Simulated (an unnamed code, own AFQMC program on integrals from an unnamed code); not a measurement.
# BH₂ (doublet): quantum Monte Carlo beside coupled cluster as a fragment species, def2-SVP

Aim: compute BH₂ (doublet) with auxiliary-field quantum Monte Carlo on the same integrals as coupled cluster, and set the energies side by side.

Method: def2-SVP, frozen cores; program: unnamed code, Gaussian basis, and an in-house AFQMC program on its integrals; all values are calculated.

To be run: Full CI; PBE (unrestricted); r2SCAN (unrestricted); PBE0 (unrestricted); B3LYP (unrestricted); wB97M-V (unrestricted); B2PLYP (unrestricted); CCSD(T) on UHF; Full CI; Full CI (quartet); CCSDT(Q) on UHF; CCSDTQ on UHF; CCSD(T) on UHF; CCSD(T) on UHF; PBE (unrestricted); r2SCAN (unrestricted); PBE0 (unrestricted); B3LYP (unrestricted); wB97M-V (unrestricted); B2PLYP (unrestricted); Phaseless AFQMC, CISD trial on UHF.

1 further run of the same task is left out (it didn't finish).

### 1 The geometry

The geometry is a PBE0/def2-SVP stationary point (not a proven minimum).

3 atoms, charge 0, spin multiplicity 2.

Atoms are counted from 1 here; the program's logs count them from 0.

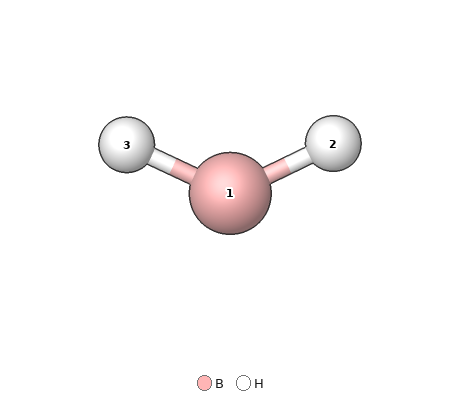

The geometry (boron pink, hydrogen white); atoms are numbered from 1 in the order of the file.

### 2 Full CI

Input file in.yaml:

```yaml
crystal:
  periodic: [false, false, false]
  atoms:
    - {symbol: B, position_ang: [-0.481311, 0.453748, 1.960465]}
    - {symbol: H, position_ang: [-0.855769, 1.582484, 2.154018]}
    - {symbol: H, position_ang: [-0.393220, -0.460432, 2.740316]}
basis:
  gaussian: {orbitals: def2-SVP}
magnetization: {spin_polarized: false, initial_magnetization: 1}
correlation: {method: fci, electrons: outside_noble_gas}
```

Run with:

```sh
$ dft run in.yaml --threads 1 --pin off --events-out ev --progress --plain --max-ram 24576MiB --backend cuda --devices 0, --max-vram 18GiB
```

Output:

```text
Functional definition: HF
  name "HF"
  cite "Fock, Z. Phys. 61, 126 (1930) doi:10.1007/BF01340294"
  parent pbe
  exchange = exact_x
  correlation = 0
413 factors; integrals over basis functions are off by at most 2.0e-7 eV
mean field evaluation 1: about -699.4788 eV, gradient 8.8e0 eV
mean field evaluation 2: about -699.4789 eV, gradient 8.8e0 eV
mean field evaluation 4: about -700.1419 eV, gradient 3.4e-1 eV
mean field evaluation 8: about -700.1434 eV, gradient 5.1e-4 eV
mean field evaluation 16: about -700.1422 eV, gradient 3.0e-1 eV
mean field -700.14343755 eV, -25.7297967555 hartree, gradient 3.3e-6 eV, S^2 0.750000; 2 other end points of the search recorded, 0 dependent functions left out
mean field evaluation 32: about -700.0566 eV, gradient 1.7e0 eV
1 core orbitals not correlated: weight in the atoms' cores, before any rotation towards them, 1.000 or more for the frozen orbitals, at most 0.000 for the correlated occupied ones
reference -700.14343755 eV, -25.7297967555 hartree; 3, 2 occupied and 20, 21 virtual orbitals, 413 factors
state -702.54379035 eV, -25.8180080939 hartree
Total energy: -702.54379035 eV, -25.8180080939 hartree
```

Wall time 30 s (1 × NVIDIA H100 80GB HBM3 with 1 thread of AMD EPYC 7R13 (Zen 3), shared host).

From the report: 226,457 determinants, symmetry A'.

### 3 PBE (unrestricted)

in.yaml, as its differences from that of step 2:

```diff
@@ -8,3 +8,4 @@
   gaussian: {orbitals: def2-SVP}
-magnetization: {spin_polarized: false, initial_magnetization: 1}
-correlation: {method: fci, electrons: outside_noble_gas}
+magnetization: {spin_polarized: true, initial_magnetization: 1}
+hamiltonian: {xc: {name: PBE}}
+output: {orbitals: {seedname: orbitals}}
```

Run with:

```sh
$ dft run in.yaml --threads 1 --pin off --events-out ev --progress --plain --max-ram 8192MiB --backend cpu
```

Output:

```text
Functional definition: PBE
  name "PBE"
  cite "Perdew, Burke & Ernzerhof, Phys. Rev. Lett. 77, 3865 (1996) doi:10.1103/PhysRevLett.77.3865"
  parent pbe
  parameter kappa = 0.804
  parameter beta = 0.06672455060314922
  exchange = pbe_x(kappa = kappa, mu = beta*pi^2/3)
  correlation = pbe_c(beta = beta)
270 factors; their error is unknown
mean field evaluation 1: about -702.8616 eV, gradient 8.1e0 eV
mean field evaluation 2: about -703.2722 eV, gradient 4.9e0 eV
mean field evaluation 4: about -703.4880 eV, gradient 1.1e-1 eV
mean field evaluation 8: about -703.4789 eV, gradient 3.6e-3 eV
mean field evaluation 16: about -702.4261 eV, gradient 8.4e-2 eV
mean field -703.47888168 eV, -25.8523720666 hartree, gradient 5.0e-6 eV, S^2 0.751313; 3 other end points of the search recorded, 0 dependent functions left out
reference -703.47890773 eV, -25.8523730238 hartree; 4, 3 occupied and 20, 21 virtual orbitals, 270 factors
Total energy: -703.47890773 eV, -25.8523730238 hartree
```

Wall time 0.39 s (1 thread of AMD EPYC 7R13 (Zen 3), shared host).

From the report: ⟨S²⟩ of the determinant 0.751 (pure doublet: 0.75).

### 4 r2SCAN (unrestricted)

in.yaml, as its differences from that of step 3:

```diff
@@ -9,3 +9,2 @@
 magnetization: {spin_polarized: true, initial_magnetization: 1}
-hamiltonian: {xc: {name: PBE}}
-output: {orbitals: {seedname: orbitals}}
+hamiltonian: {xc: {name: r2SCAN}}
```

The command is unchanged.

Output:

```text
Functional definition: r2SCAN
  name "r2SCAN"
  cite "Furness, Kaplan, Ning, Perdew & Sun, J. Phys. Chem. Lett. 11, 8208 (2020) doi:10.1021/acs.jpclett.0c02405"
  cite "Furness, Kaplan, Ning, Perdew & Sun, J. Phys. Chem. Lett. 11, 9248 (2020) doi:10.1021/acs.jpclett.0c03077"
  parent r2scan
  parameter k0 = 0.174
  parameter k1 = 0.065
  parameter a1 = 4.9479
  exchange = r2scan_x(k0 = k0, k1 = k1, a1 = a1)
  correlation = r2scan_c
270 factors; their error is unknown
mean field evaluation 1: about -704.0206 eV, gradient 6.6e0 eV
mean field evaluation 2: about -704.3403 eV, gradient 2.9e0 eV
mean field evaluation 4: about -704.4095 eV, gradient 1.1e-1 eV
mean field evaluation 8: about -704.4007 eV, gradient 8.3e-3 eV
mean field evaluation 16: about -703.6985 eV, gradient 4.6e0 eV
mean field -704.40070835 eV, -25.8862485719 hartree, gradient 2.2e-5 eV, S^2 0.752413; 1 other end points of the search recorded, 0 dependent functions left out
reference -704.40071704 eV, -25.8862488912 hartree; 4, 3 occupied and 20, 21 virtual orbitals, 270 factors
Total energy: -704.40071704 eV, -25.8862488912 hartree
```

Run time: 0.54 s. Hardware: 1 thread of AMD EPYC 7R13 (Zen 3), shared host.

From the report: ⟨S²⟩ of the determinant 0.752 (pure doublet: 0.75).

### 5 PBE0 (unrestricted)

in.yaml, as its differences from that of step 4:

```diff
@@ -9,2 +9,3 @@
 magnetization: {spin_polarized: true, initial_magnetization: 1}
-hamiltonian: {xc: {name: r2SCAN}}
+hamiltonian: {xc: {name: PBE0}}
+output: {orbitals: {seedname: orbitals}}
```

The command is unchanged.

Output:

```text
Functional definition: PBE0
  name "PBE0"
  cite "Adamo & Barone, J. Chem. Phys. 110, 6158 (1999) doi:10.1063/1.478522"
  cite "Perdew, Burke & Ernzerhof, Phys. Rev. Lett. 77, 3865 (1996) doi:10.1103/PhysRevLett.77.3865"
  parent pbe
  parameter a = 0.25
  parameter kappa = 0.804
  parameter beta = 0.06672455060314922
  exchange = (1 - a)*pbe_x(kappa = kappa, mu = beta*pi^2/3) + a*exact_x
  correlation = pbe_c(beta = beta)
250 factors; integrals over basis functions are off by at most 9.6e-4 eV
mean field evaluation 1: about -703.5709 eV, gradient 5.4e0 eV
mean field evaluation 2: about -703.7983 eV, gradient 1.8e0 eV
mean field evaluation 4: about -703.8279 eV, gradient 8.6e-2 eV
mean field evaluation 8: about -703.8274 eV, gradient 8.1e-4 eV
mean field evaluation 16: about -703.8274 eV, gradient 1.4e-5 eV
mean field -703.82744584 eV, -25.8651815634 hartree, gradient 1.4e-5 eV, S^2 0.751400; 1 other end points of the search recorded, 0 dependent functions left out
reference -703.82746545 eV, -25.8651822840 hartree; 4, 3 occupied and 20, 21 virtual orbitals, 250 factors
Total energy: -703.82746545 eV, -25.8651822840 hartree
```

It took 0.24 s on 1 thread of AMD EPYC 7R13 (Zen 3), shared host.

From the report: ⟨S²⟩ of the determinant 0.751 (pure doublet: 0.75).

### 6 B3LYP (unrestricted)

in.yaml, as its differences from that of step 5:

```diff
@@ -9,3 +9,2 @@
 magnetization: {spin_polarized: true, initial_magnetization: 1}
-hamiltonian: {xc: {name: PBE0}}
-output: {orbitals: {seedname: orbitals}}
+hamiltonian: {xc: {name: B3LYP}}
```

Launched as before.

Output (excerpt; [...] marks lines left out):

```text
Functional definition: B3LYP
  name "B3LYP"
  cite "Stephens, Devlin, Chabalowski & Frisch, J. Phys. Chem. 98, 11623 (1994) doi:10.1021/j100096a001"
  cite "Becke, Phys. Rev. A 38, 3098 (1988) doi:10.1103/PhysRevA.38.3098"
  cite "Lee, Yang & Parr, Phys. Rev. B 37, 785 (1988) doi:10.1103/PhysRevB.37.785"
  cite "Vosko, Wilk & Nusair, Can. J. Phys. 58, 1200 (1980) doi:10.1139/p80-159"
[...]
250 factors; integrals over basis functions are off by at most 9.6e-4 eV
[...]
mean field -705.17025169 eV, -25.9145287681 hartree, gradient 9.1e-6 eV, S^2 0.751085; 1 other end points of the search recorded, 0 dependent functions left out
reference -705.17042150 eV, -25.9145350085 hartree; 4, 3 occupied and 20, 21 virtual orbitals, 250 factors
Total energy: -705.17042150 eV, -25.9145350085 hartree
```

Wall time 0.24 s (1 thread of AMD EPYC 7R13 (Zen 3), shared host).

From the report: ⟨S²⟩ of the determinant 0.751 (pure doublet: 0.75).

### 7 wB97M-V (unrestricted)

in.yaml, as its differences from that of step 6:

```diff
@@ -9,2 +9,3 @@
 magnetization: {spin_polarized: true, initial_magnetization: 1}
-hamiltonian: {xc: {name: B3LYP}}
+hamiltonian: {xc: {name: wB97M-V}}
+output: {orbitals: {seedname: orbitals}}
```

Same command.

Output (excerpt; [...] marks lines left out):

```text
Functional definition: wB97M-V
  name "wB97M-V"
  cite "Mardirossian & Head-Gordon, J. Chem. Phys. 144, 214110 (2016) doi:10.1063/1.4952647"
  cite "Becke, J. Chem. Phys. 107, 8554 (1997) doi:10.1063/1.475007"
  cite "Vydrov & Van Voorhis, J. Chem. Phys. 133, 244103 (2010) doi:10.1063/1.3521275"
  # Of w^i u^j: cxij and so on, Table III.
[...]
  gx(w, u) = 1 - cx + cx01*u + cx10*w
  gss(w, u) = css00 + css04*u^4 + css10*w + css20*w^2 + css43*w^4*u^3
  gos(w, u) = cos00 + cos10*w + (cos20 + cos21*u)*w^2 + (cos60 + cos61*u)*w^6
[...]
      + integral(e_c_pw_mod_opposite_spin*gos(b97_w_opposite, b97_u_opposite)) + vv10(b, c)
250 factors; integrals over basis functions are off by at most 9.6e-4 eV
86 factors; integrals over basis functions are off by at most 6.0e-6 eV
[...]
mean field -704.16436048 eV, -25.8775629478 hartree, gradient 3.1e-5 eV, S^2 0.750644; 1 other end points of the search recorded, 0 dependent functions left out
reference -704.16438840 eV, -25.8775639741 hartree; 4, 3 occupied and 20, 21 virtual orbitals, 250 factors
Total energy: -704.16438840 eV, -25.8775639741 hartree
```

Run time: 0.72 s. Hardware: 1 thread of AMD EPYC 7R13 (Zen 3), shared host.

From the report: ⟨S²⟩ of the determinant 0.751 (pure doublet: 0.75).

### 8 B2PLYP (unrestricted)

in.yaml, as its differences from that of step 7:

```diff
@@ -9,3 +9,3 @@
 magnetization: {spin_polarized: true, initial_magnetization: 1}
-hamiltonian: {xc: {name: wB97M-V}}
-output: {orbitals: {seedname: orbitals}}
+hamiltonian: {xc: {name: B2PLYP}}
+correlation: {electrons: outside_noble_gas}
```

Launched as before.

Output (excerpt; [...] marks lines left out):

```text
Functional definition: B2PLYP
  name "B2PLYP"
  cite "Grimme, J. Chem. Phys. 124, 034108 (2006) doi:10.1063/1.2148954"
  cite "Becke, Phys. Rev. A 38, 3098 (1988) doi:10.1103/PhysRevA.38.3098"
  cite "Lee, Yang & Parr, Phys. Rev. B 37, 785 (1988) doi:10.1103/PhysRevB.37.785"
[...]
250 factors; integrals over basis functions are off by at most 9.6e-4 eV
[...]
mean field -703.39690752 eV, -25.8493595719 hartree, gradient 6.4e-6 eV, S^2 0.751470; 2 other end points of the search recorded, 0 dependent functions left out
1 core orbitals not correlated: weight in the atoms' cores, before any rotation towards them, 1.000 or more for the frozen orbitals, at most 0.000 for the correlated occupied ones
reference -703.39701626 eV, -25.8493635680 hartree; 3, 2 occupied and 20, 21 virtual orbitals, 250 factors
second order -2.21644876 eV of doubles, -0.00000000 eV of singles
Total energy: -703.99545743 eV, -25.8713558751 hartree
```

Run time: 0.3 s. Hardware: 1 thread of AMD EPYC 7R13 (Zen 3), shared host.

From the report: ⟨S²⟩ of the determinant 0.751 (pure doublet: 0.75).

### 9 CCSD(T) on UHF

in.yaml, as its differences from that of step 8:

```diff
@@ -9,3 +9,2 @@
 magnetization: {spin_polarized: true, initial_magnetization: 1}
-hamiltonian: {xc: {name: B2PLYP}}
-correlation: {electrons: outside_noble_gas}
+correlation: {method: ccsd_t, electrons: outside_noble_gas, hamiltonian_folder: ham}
```

Run with:

```sh
$ dft run in.yaml --threads 1 --pin off --events-out ev --progress --plain --max-ram 24576MiB --backend cuda --devices 0, --max-vram 18GiB
```

Output (excerpt; [...] marks lines left out):

```text
Functional definition: HF
  name "HF"
  cite "Fock, Z. Phys. 61, 126 (1930) doi:10.1007/BF01340294"
  parent pbe
[...]
250 factors; integrals over basis functions are off by at most 9.6e-4 eV
[...]
mean field -700.17481958 eV, -25.7309500238 hartree, gradient 2.8e-6 eV, S^2 0.752715; 3 other end points of the search recorded, 0 dependent functions left out
determinant -700.17481958 eV, -25.7309500238 hartree, with singles and doubles -702.50092446 eV, -25.8164328016 hartree
determinant -698.85444905 eV, -25.6824273021 hartree, with singles and doubles -701.29070123 eV, -25.7719579182 hartree
1 core orbitals not correlated: weight in the atoms' cores, before any rotation towards them, 1.000 or more for the frozen orbitals, at most 0.000 for the correlated occupied ones
reference -700.17481958 eV, -25.7309500238 hartree; 3, 2 occupied and 20, 21 virtual orbitals, 250 factors
second order -1.81101039 eV of doubles, -0.00000000 eV of singles
cycle   1  -2.32614646 eV  change   -4.2e-5 eV  update   6.8e-5
[...]
cycle   4  -2.32616834 eV  change    2.8e-6 eV  update   3.9e-6
perturbative correction -0.03269141 eV, -0.0012013872 hartree
Total energy: -702.53367933 eV, -25.8176365208 hartree
```

Run time: 18 s. Hardware: 1 × NVIDIA H100 80GB HBM3 with 1 thread of AMD EPYC 7R13 (Zen 3), shared host.

From the report: ⟨S²⟩ of the determinant 0.753 (pure doublet: 0.75); correlation -2.3589 eV; T1 0.007; largest double amplitude 0.05.

This run also writes the integrals to the folder ham.

### 10 Full CI

Input file in.yaml:

```yaml
hamiltonian:
  integrals:
    folder: ../ham
correlation: {method: fci}
```

Same command.

Output:

```text
Functional definition: HF
  name "HF"
  cite "Fock, Z. Phys. 61, 126 (1930) doi:10.1007/BF01340294"
  parent pbe
  exchange = exact_x
  correlation = 0
reference -700.17481958 eV, -25.7309500238 hartree; 3, 2 occupied and 20, 21 virtual orbitals, 250 factors
state -702.54403379 eV, -25.8180170402 hartree
Total energy: -702.54403379 eV, -25.8180170402 hartree
```

It took 21 s on 1 × NVIDIA H100 80GB HBM3 with 1 thread of AMD EPYC 7R13 (Zen 3), shared host.

From the report: 226,457 determinants.

### 11 Full CI (quartet)

Input file in.yaml:

```yaml
crystal:
  periodic: [false, false, false]
  atoms:
    - {symbol: B, position_ang: [-0.481311, 0.453748, 1.960465]}
    - {symbol: H, position_ang: [-0.855769, 1.582484, 2.154018]}
    - {symbol: H, position_ang: [-0.393220, -0.460432, 2.740316]}
basis:
  gaussian: {orbitals: def2-SVP}
magnetization: {spin_polarized: false, initial_magnetization: 3}
correlation: {method: fci, electrons: outside_noble_gas}
```

The command is unchanged.

Output:

```text
Functional definition: HF
  name "HF"
  cite "Fock, Z. Phys. 61, 126 (1930) doi:10.1007/BF01340294"
  parent pbe
  exchange = exact_x
  correlation = 0
417 factors; integrals over basis functions are off by at most 1.9e-7 eV
mean field evaluation 1: about -693.9966 eV, gradient 9.4e0 eV
mean field evaluation 2: about -693.9976 eV, gradient 9.4e0 eV
mean field evaluation 4: about -694.8820 eV, gradient 6.5e-1 eV
mean field evaluation 8: about -694.8907 eV, gradient 1.6e-3 eV
mean field evaluation 16: about -694.8907 eV, gradient 3.2e-4 eV
mean field evaluation 32: about -694.7181 eV, gradient 3.8e0 eV
mean field -694.91269014 eV, -25.5375703339 hartree, gradient 7.1e-6 eV, S^2 3.750000; 2 other end points of the search recorded, 0 dependent functions left out
1 core orbitals not correlated: weight in the atoms' cores, before any rotation towards them, 1.000 or more for the frozen orbitals, at most 0.000 for the correlated occupied ones
reference -694.91269014 eV, -25.5375703339 hartree; 4, 1 occupied and 19, 22 virtual orbitals, 417 factors
state -697.26129627 eV, -25.6238800174 hartree
Total energy: -697.26129627 eV, -25.6238800174 hartree
```

Wall time 21 s (1 × NVIDIA H100 80GB HBM3 with 1 thread of AMD EPYC 7R13 (Zen 3), shared host).

From the report: 101,750 determinants, symmetry A''.

### 12 CCSDT(Q) on UHF

in.yaml, as its differences from that of step 11:

```diff
@@ -8,3 +8,3 @@
   gaussian: {orbitals: def2-SVP}
-magnetization: {spin_polarized: false, initial_magnetization: 3}
-correlation: {method: fci, electrons: outside_noble_gas}
+magnetization: {spin_polarized: true, initial_magnetization: 1}
+correlation: {method: ccsdt_q, electrons: outside_noble_gas}
```

Launched as before.

Output (excerpt; [...] marks lines left out):

```text
Functional definition: HF
  name "HF"
  cite "Fock, Z. Phys. 61, 126 (1930) doi:10.1007/BF01340294"
  parent pbe
[...]
413 factors; integrals over basis functions are off by at most 2.0e-7 eV
[...]
mean field -700.17482444 eV, -25.7309502027 hartree, gradient 2.8e-6 eV, S^2 0.752715; 3 other end points of the search recorded, 0 dependent functions left out
determinant -700.17482444 eV, -25.7309502027 hartree, with singles and doubles -702.50092341 eV, -25.8164327631 hartree
determinant -698.85445355 eV, -25.6824274673 hartree, with singles and doubles -701.29070041 eV, -25.7719578882 hartree
1 core orbitals not correlated: weight in the atoms' cores, before any rotation towards them, 1.000 or more for the frozen orbitals, at most 0.000 for the correlated occupied ones
reference -700.17482444 eV, -25.7309502027 hartree; 3, 2 occupied and 20, 21 virtual orbitals, 413 factors
second order -1.81101806 eV of doubles, -0.00000000 eV of singles
cycle   1  -2.18768453 eV  change   -3.8e-1 eV  update   4.3e-2
[...]
cycle  12  -2.36869915 eV  change   -2.6e-8 eV  update   3.1e-7
perturbative correction -0.00042357 eV, -0.0000155659 hartree
Total energy: -702.54394716 eV, -25.8180138568 hartree
```

Wall time 27 s (1 × NVIDIA H100 80GB HBM3 with 1 thread of AMD EPYC 7R13 (Zen 3), shared host).

From the report: ⟨S²⟩ of the determinant 0.753 (pure doublet: 0.75); correlation -2.3691 eV; T1 0.008; largest double amplitude 0.05.

### 13 CCSDTQ on UHF

in.yaml, as its differences from that of step 12:

```diff
@@ -9,2 +9,2 @@
 magnetization: {spin_polarized: true, initial_magnetization: 1}
-correlation: {method: ccsdt_q, electrons: outside_noble_gas}
+correlation: {method: ccsdtq, electrons: outside_noble_gas}
```

Same command.

Output (excerpt; [...] marks lines left out):

```text
Functional definition: HF
  name "HF"
  cite "Fock, Z. Phys. 61, 126 (1930) doi:10.1007/BF01340294"
  parent pbe
[...]
413 factors; integrals over basis functions are off by at most 2.0e-7 eV
[...]
mean field -700.17482444 eV, -25.7309502027 hartree, gradient 2.8e-6 eV, S^2 0.752715; 3 other end points of the search recorded, 0 dependent functions left out
determinant -700.17482444 eV, -25.7309502027 hartree, with singles and doubles -702.50092341 eV, -25.8164327631 hartree
determinant -698.85445355 eV, -25.6824274673 hartree, with singles and doubles -701.29070041 eV, -25.7719578882 hartree
1 core orbitals not correlated: weight in the atoms' cores, before any rotation towards them, 1.000 or more for the frozen orbitals, at most 0.000 for the correlated occupied ones
reference -700.17482444 eV, -25.7309502027 hartree; 3, 2 occupied and 20, 21 virtual orbitals, 413 factors
second order -1.81101806 eV of doubles, -0.00000000 eV of singles
cycle   1  -2.18768453 eV  change   -3.8e-1 eV  update   4.3e-2
[...]
cycle  12  -2.36920725 eV  change    2.9e-7 eV  update   4.6e-7
Total energy: -702.54403169 eV, -25.8180169633 hartree
```

Wall time 30 s (1 × NVIDIA H100 80GB HBM3 with 1 thread of AMD EPYC 7R13 (Zen 3), shared host).

From the report: ⟨S²⟩ of the determinant 0.753 (pure doublet: 0.75); correlation -2.3692 eV; T1 0.008; largest double amplitude 0.05.

### 14 CCSD(T) on UHF

in.yaml, as its differences from that of step 13:

```diff
@@ -7,4 +7,4 @@
 basis:
-  gaussian: {orbitals: def2-SVP}
+  gaussian: {orbitals: def2-TZVPP}
 magnetization: {spin_polarized: true, initial_magnetization: 1}
-correlation: {method: ccsdtq, electrons: outside_noble_gas}
+correlation: {method: ccsd_t, electrons: outside_noble_gas}
```

Launched as before.

Output (excerpt; [...] marks lines left out):

```text
Functional definition: HF
  name "HF"
  cite "Fock, Z. Phys. 61, 126 (1930) doi:10.1007/BF01340294"
  parent pbe
[...]
338 factors; integrals over basis functions are off by at most 1.6e-3 eV
[...]
mean field -700.97727212 eV, -25.7604396109 hartree, gradient 5.8e-6 eV, S^2 0.753735; 3 other end points of the search recorded, 0 dependent functions left out
determinant -700.97727212 eV, -25.7604396109 hartree, with singles and doubles -703.79774943 eV, -25.8640902404 hartree
determinant -699.64200292 eV, -25.7113693728 hartree, with singles and doubles -702.60973061 eV, -25.8204313540 hartree
1 core orbitals not correlated: weight in the atoms' cores, before any rotation towards them, 1.000 or more for the frozen orbitals, at most 0.000 for the correlated occupied ones
reference -700.97727212 eV, -25.7604396109 hartree; 3, 2 occupied and 55, 56 virtual orbitals, 338 factors
second order -2.23795283 eV of doubles, -0.00000000 eV of singles
cycle   1  -2.73857750 eV  change   -2.3e-1 eV  update   1.5e-2
[...]
cycle   8  -2.74571317 eV  change   -2.2e-6 eV  update   3.9e-6
perturbative correction -0.05324166 eV, -0.0019565949 hartree
Total energy: -703.77622695 eV, -25.8632993038 hartree
```

Run time: 18 s. Hardware: 1 × NVIDIA H100 80GB HBM3 with 1 thread of AMD EPYC 7R13 (Zen 3), shared host.

From the report: ⟨S²⟩ of the determinant 0.754 (pure doublet: 0.75); correlation -2.7990 eV; T1 0.010; largest double amplitude 0.04.

(Part 1 of 2 ends here.)
